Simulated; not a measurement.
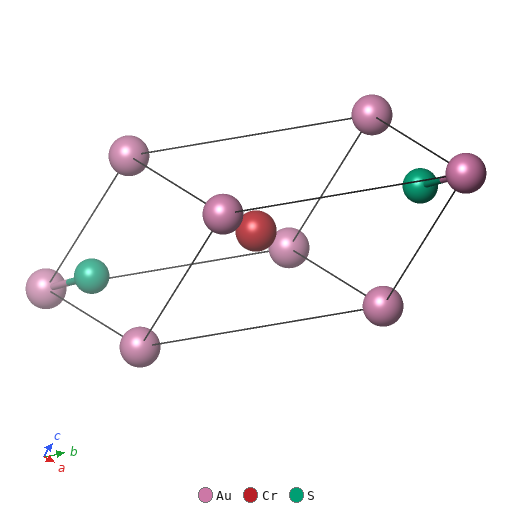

System: CrAuS₂, space group R-3m (No. 166). The picture shows the cell.

Starting cell:
```
CELL_PARAMETERS angstrom
1.77954 1.02742 7.03700
-1.77954 1.02742 7.03700
0.00000 -2.05483 7.03700
ATOMIC_POSITIONS crystal
Au 0.00000 0.00000 0.00000
Cr 0.50000 0.50000 0.50000
S 0.89120 0.89120 0.89120
S 0.10880 0.10880 0.10880
```

One of the inputs:
```
crystal:
  lattice:
    - [1.7795353655, 1.0274152223, 7.0370000189]
    - [-1.7795353655, 1.0274152223, 7.0370000189]
    - [0.0, -2.0548304445, 7.0370000189]
  atoms:
    - { symbol: Au, position: [0.0, 0.0, 0.0] }
    - { symbol: Cr, position: [0.5, 0.5, 0.5] }
    - { symbol: S, position: [0.8912004829, 0.8912004829, 0.8912004829] }
    - { symbol: S, position: [0.1087995171, 0.1087995171, 0.1087995171] }
basis:
  ecutwfc: 420
  ecutrho_ratio: 4
kpoints:
  mp_grid: { grid: [12, 12, 12] }
hamiltonian:
  xc: lda
scf:
  occupations: { method: gaussian, width: 0.05 }
output:
  forces: true
  stress: true
  eigenvalues: true
```

Command:
```bash
dft run input.yaml --threads 4 --pin off --max-ram 9216MiB --backend cpu --events-out ev --progress --plain --runs-dir out
```

Computed with an electronic-structure code: plane-wave density functional theory, PAW datasets, Gaussian smearing 0.05 eV: magnetic starts at the geometry given; energies counted from the first row's state on a like mesh; signs (u up, d down) over the magnetic atoms in order. Level: LDA, collinear spin, no spin-orbit coupling.

```tsv
setting	value
PAW set	soft_2
wave cutoff	420 eV
k mesh of first row	12×12×12
```

Key: 1 = ferromagnetic (signs u); 2 = no spin polarisation; 3 = small parallel starting moments (signs u).

Predict the energy relative to the first start of each magnetic start.

Among these starts the lowest are no. 1 and no. 3, which are equal within what the calculation resolves; no. 2 is 234 meV/atom higher.

```csv
magnetic start,energy relative to the first start (meV/atom),largest moment (μB),pressure (GPa),gap on the k mesh (eV)
no. 1,0,2.621,-6.16,0.423
no. 2,234,0.000,-11.52,0.000
no. 3,0,2.621,-6.16,0.423
```

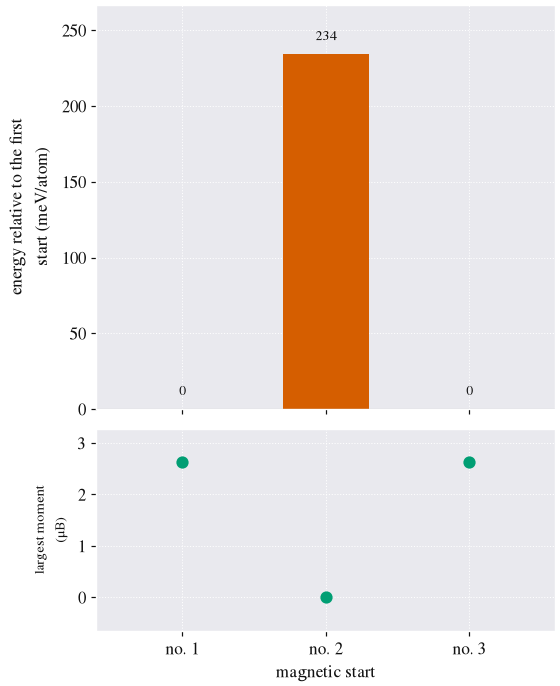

Wall times with 4 atoms in the input, where recorded: LDA single point (2 runs), 4.7 to 16 s each; LDA fixed-volume relaxation, 34 s. They ran on 4 threads of Arm Neoverse V2. Each time covers all that its run computed. The hosts were shared, and the program was a development build.
